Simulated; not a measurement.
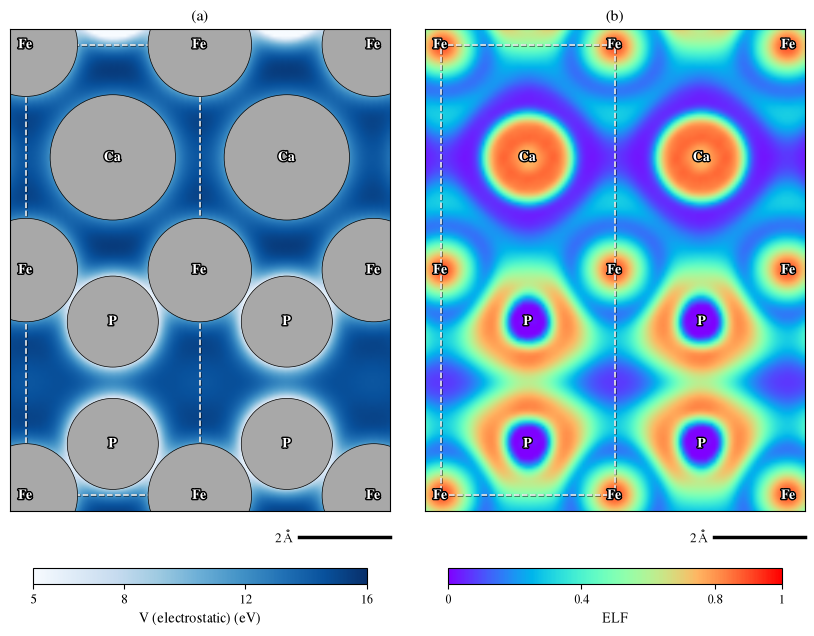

CaFe2P2. (a) electrostatic potential energy of an electron; (b) ELF on the (010) plane of the conventional cell. Grey discs cover the atomic cores in the potential map.

Space group I4/mmm; not relaxed (largest force 0.9 eV/Å); computed pressure about −5 GPa in this cell; the program warned that a starting moment wasn't kept; spin-polarised, but the moments vanished.

The calculation used Kohn-Sham DFT of a periodic cell, PBE, built-in PAW.

The calculation's input:

```
crystal:
  lattice:
    - [-1.9275, 1.9275, 4.9925]
    - [1.9275, -1.9275, 4.9925]
    - [1.9275, 1.9275, -4.9925]
  atoms:
    - { symbol: Fe, position: [0.25, 0.75, 0.5], spin: 3.0 }
    - { symbol: Fe, position: [0.75, 0.25, 0.5], spin: -3.0 }
    - { symbol: Ca, position: [0.0, 0.0, 0.0] }
    - { symbol: P, position: [0.6357, 0.6357, 0.0] }
    - { symbol: P, position: [0.3643, 0.3643, 0.0] }
hamiltonian:
  xc: pbe
  pseudopotentials: { kind: paw }
magnetization:
  spin_polarized: true
kpoints:
  mp_grid: { grid: [10, 10, 10] }
scf:
  occupations: { method: fermi_dirac, width: 0.05 }
output:
  forces: true
  stress: true
  eigenvalues: true
  write_density: true
  write_potential: true
  elf: true
  volumetric_format: npy
```

Run with:

```sh
dft run input.yaml --threads 2 --pin off --max-ram 5632MiB --backend cpu --events-out ev --progress --plain --runs-dir out
```

Below, planes, directions and counts refer to the conventional cell (a = 3.85 Å, b = 3.85 Å, c = 9.98 Å, α = 90.00°, β = 90.00°, γ = 90.00°).

Describe what can be read from this map.

The plane passes through Fe, Ca and P nuclei.
Fe–P (2.24 Å): the ELF peaks at about 0.75 in the valence shell of P, 0.8 Å from its nucleus, and is about 0.45 at the midpoint.
Ca–Fe (3.15 Å): the ELF is about 0.15 at the midpoint; no shared electron pair shows on this line.
The features right at Fe and Ca lie inside the PAW spheres, where the map follows smoothed inner orbitals and isn't to be read closely.
Outside the cores the potential energy rises away from the atoms and is highest about 1.7 Å from the nearest atoms; its zero is arbitrary.

Time and hardware: the PBE single point behind this (5 atoms in its input) took 2 min of wall time on 2 threads of Intel Xeon Platinum 8259CL (Skylake/Cascade Lake), with a peak memory of 0.88 GiB. The host was shared with other jobs. The program was a development build.
